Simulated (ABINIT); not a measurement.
# AlN (P6_3/mmc): G0W0 in ABINIT against the exchange cutoff, part 2 of 2

How does the gap of AlN (P6_3/mmc) converge in the exchange cutoff?

ABINIT 10.8.3; LDA and many-body steps on it, plane waves. Known limits of the many-body steps: not at the basis limit; coarse k mesh.

So far. Step 2 (Screening, 3×3×2 mesh, 24 bands, screening to 106.1 eV): Local fields lower ε∞ by 8 %. On a Γ-centred mesh this coarse the value itself is usually too large, while a short band sum pulls it down.

## (5) 14.4 Ha

Level of this step: G0W0 on LDA, plane waves, norm-conserving pseudopotentials (ABINIT).

The self-energy is evaluated for the states that the input lists, and the levels follow from it, in one-shot runs by the linearised quasiparticle equation.

The input, run.abi:

```
acell 3*1.0 Angstrom
rprim 
  3.312115741816 -0.000000000004 0.000000000000
  -1.656057870905 2.868376372688 0.000000000000
  0.000000000000 0.000000000000 4.187563000000
ntypat 2
znucl 13 7
natom 4
typat 1 1 2 2
xred 
  0.333333333333 0.666666666667 0.750000000000
  0.666666666667 0.333333333333 0.250000000000
  0.333333333333 0.666666666667 0.250000000000
  0.666666666667 0.333333333333 0.750000000000
pp_dirpath "pseudos"
pseudos "Al.upf, N.upf"
ecut 36
ngkpt 3 3 2
nshiftk 1
shiftk 0 0 0
kptopt 1
chksymbreak 0
istwfk *1
occopt 1
irdwfk 1
optdriver 4
nband 24
gwcalctyp 0
ecutsigx 14.4
symsigma 1
nkptgw 1
kptgw 
  0.0000000000 0.0000000000 0.0000000000
bdgw 
  6 10
ecuteps 3.9
irdscr 1
ppmodel 1
indata_prefix "in"
outdata_prefix "out"
tmpdata_prefix "tmp"
```

Launch:

```
$ OMP_NUM_THREADS=1 mpirun -n 4 abinit run.abi > log
```

Output:

```text
.Version 10.8.3 of ABINIT. v10.8.2 released Aug 2026.

 Symmetries : space group P6_3/m m c (#194); Bravais hP (primitive hexag.)
[... echo of the input left out ...]
== DATASET  1 ==================================================================
-   mpi_nproc: 4, omp_nthreads: 1 (-1 if OMP is not activated)

--- !DatasetInfo
iteration_state: {dtset: 1, }
dimensions: {natom: 4, nkpt: 6, mband: 24, nsppol: 1, nspinor: 1, nspden: 1, mpw: 2794, }
cutoff_energies: {ecut:  36.0, pawecutdg:  -1.0, }
[...]
8   7.479 -17.371 -20.852   3.877   0.799  -0.251 -17.055   0.316   7.794
        9  10.777 -12.544  -7.612  -3.157   0.825  -0.212 -11.080   1.464  12.240
       10  11.740 -10.531  -5.314  -3.359   0.838  -0.193  -8.974   1.557  13.296

== END DATASET(S) ==============================================================
================================================================================

 -outvars: echo values of variables after computation  --------
           etotal      0.0000000000E+00
            nband          24
             nkpt           6
          spgroup         194
 [... the other variables as echoed above ...]

 Calculation completed.
```

The job ended after 1.9 s (4 MPI ranks of Arm Neoverse V2, shared host; peak memory 0.09 GiB; 7.4 s of CPU time).

Numbers from this step:

```
G0W0 gap on the points computed              : 4.446 eV
starting gap on the mesh                     : 3.298 eV
k of the valence top                         : 0, 0, 0
k of the conduction bottom                   : 0, 0, 0
least direct G0W0 gap on the computed points : 4.446 eV
```

The gap on the mesh goes from 3.30 eV to 4.45 eV, a correction of +1.15 eV.

## (6) 25.2 Ha

run.abi: that of step 5 with these lines changed.

```diff
@@ -28,3 +28,3 @@
 gwcalctyp 0
-ecutsigx 14.4
+ecutsigx 25.2
 symsigma 1
```

Output:

```text
.Version 10.8.3 of ABINIT. v10.8.2 released Aug 2026.

 Symmetries : space group P6_3/m m c (#194); Bravais hP (primitive hexag.)
[... echo of the input left out ...]
== DATASET  1 ==================================================================
-   mpi_nproc: 4, omp_nthreads: 1 (-1 if OMP is not activated)

--- !DatasetInfo
iteration_state: {dtset: 1, }
dimensions: {natom: 4, nkpt: 6, mband: 24, nsppol: 1, nspinor: 1, nspden: 1, mpw: 2794, }
cutoff_energies: {ecut:  36.0, pawecutdg:  -1.0, }
[...]
8   7.479 -17.371 -20.908   3.877   0.799  -0.251 -17.099   0.271   7.750
        9  10.777 -12.544  -7.617  -3.157   0.825  -0.212 -11.084   1.460  12.236
       10  11.740 -10.531  -5.315  -3.359   0.838  -0.193  -8.975   1.556  13.295

== END DATASET(S) ==============================================================
================================================================================

 -outvars: echo values of variables after computation  --------
           etotal      0.0000000000E+00
            nband          24
             nkpt           6
          spgroup         194
 [... the other variables as echoed above ...]

 Calculation completed.
```

Wall time 1.9 s (4 MPI ranks); peak memory 0.09 GiB.

This step gave:

```yaml
g0w0_gap_on_the_points_computed: 4.486 eV
starting_gap_on_the_mesh: 3.298 eV
k_of_the_valence_top: 0, 0, 0
k_of_the_conduction_bottom: 0, 0, 0
least_direct_g0w0_gap_on_the_computed_points: 4.486 eV
```

Against the run before, the gap moves by +0.040 eV.

## (7) 36 Ha

run.abi: that of step 6 with these lines changed.

```diff
@@ -28,3 +28,3 @@
 gwcalctyp 0
-ecutsigx 25.2
+ecutsigx 36
 symsigma 1
```

Output:

```text
.Version 10.8.3 of ABINIT. v10.8.2 released Aug 2026.

 Symmetries : space group P6_3/m m c (#194); Bravais hP (primitive hexag.)
[... echo of the input left out ...]
== DATASET  1 ==================================================================
-   mpi_nproc: 4, omp_nthreads: 1 (-1 if OMP is not activated)

--- !DatasetInfo
iteration_state: {dtset: 1, }
dimensions: {natom: 4, nkpt: 6, mband: 24, nsppol: 1, nspinor: 1, nspden: 1, mpw: 2794, }
cutoff_energies: {ecut:  36.0, pawecutdg:  -1.0, }
[...]
8   7.479 -17.371 -20.916   3.877   0.799  -0.251 -17.106   0.265   7.744
        9  10.777 -12.544  -7.617  -3.157   0.825  -0.212 -11.085   1.459  12.236
       10  11.740 -10.531  -5.315  -3.359   0.838  -0.193  -8.975   1.556  13.295

== END DATASET(S) ==============================================================
================================================================================

 -outvars: echo values of variables after computation  --------
           etotal      0.0000000000E+00
            nband          24
             nkpt           6
          spgroup         194
 [... the other variables as echoed above ...]

 Calculation completed.
```

It took 2 s on 4 MPI ranks; peak memory 0.11 GiB.

Numbers from this step:

| Quantity | Value |
| --- | --- |
| G0W0 gap on the points computed | 4.492 eV |
| starting gap on the mesh | 3.298 eV |
| k of the valence top | 0, 0, 0 |
| k of the conduction bottom | 0, 0, 0 |
| least direct G0W0 gap on the computed points | 4.492 eV |

Against the run before, the gap moves by +0.006 eV.

## (8) Side by side

Times are wall times on 4 MPI ranks of Arm Neoverse V2, shared host, good to a factor of about two. A run's time includes the screening step that it read.

```csv
run,mesh,bands,screening cutoff (eV),DFT gap (eV),gap on the mesh (eV),direct (eV),ε∞ used,time
3.6 Ha,3×3×2,24,106.1,3.298,4.047,4.047,4.82,4.3 s
7.2 Ha,3×3×2,24,106.1,3.298,4.261,4.261,4.82,4.4 s
14.4 Ha,3×3×2,24,106.1,3.298,4.446,4.446,4.82,4.4 s
25.2 Ha,3×3×2,24,106.1,3.298,4.486,4.486,4.82,4.4 s
36 Ha,3×3×2,24,106.1,3.298,4.492,4.492,4.82,4.4 s
```

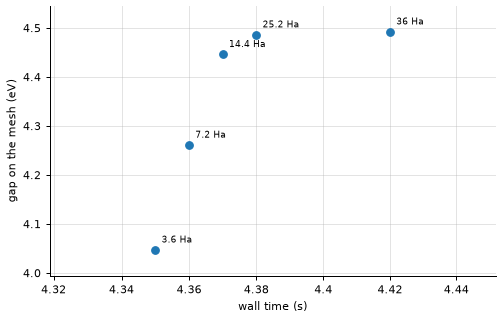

Result against wall time.

## (9) Summary of results

```yaml
3p6_ha: 4.047 eV
7p2_ha: 4.261 eV
14p4_ha: 4.446 eV
25p2_ha: 4.486 eV
36_ha: 4.492 eV
known_limits: not at the basis limit; coarse k mesh
```

The setting moved: exchange cutoff. From 3.6 Ha to 36 Ha the gap moves by +0.45 eV. It holds to 0.03 eV from 25.2 Ha on. Bands and screening cutoff are coupled, so a series along one setting does not show full convergence. Below the screening cutoff the correlation part is cut too. Bands and cutoff are finite, so the gap is not at the basis limit. The miss can reach some tenths of an eV and take either sign; the mesh is an error of its own. In the G0W0 runs levels were corrected at 1 k point alone, so a gap called «on the mesh» is the least over those, and an edge elsewhere would be missed. The 3×3×2 mesh is coarse for this cell, which bears on the long-range parts of exchange and screening.

[Paths, hosts, dates, memory and timing lines, banners, echoed tables and standing remarks are left out of the program output.]

[Logs are printed without paths, hosts, clocks, repeated set-up lines and the standing remarks that a program may print on its own settings, such as how far it seeks lower states.]

[Runs of the session that timed out or met a known fault of the program may be left out.]

[Hosts, paths, dates, database ids (printed as entryN), source tags and the programs' standing remarks are cut or masked in the printed files.]

[G0W0 gaps are taken among the corrected bands and points alone; a level outside them can change the order at an edge.]

[Where the unnamed code stands beside ABINIT at settings called matched, ABINIT's density can come from a denser mesh and the files from another edition; pairs whose starting gaps differed by over 0.03 eV were left out, so agreement reads better than it is.]
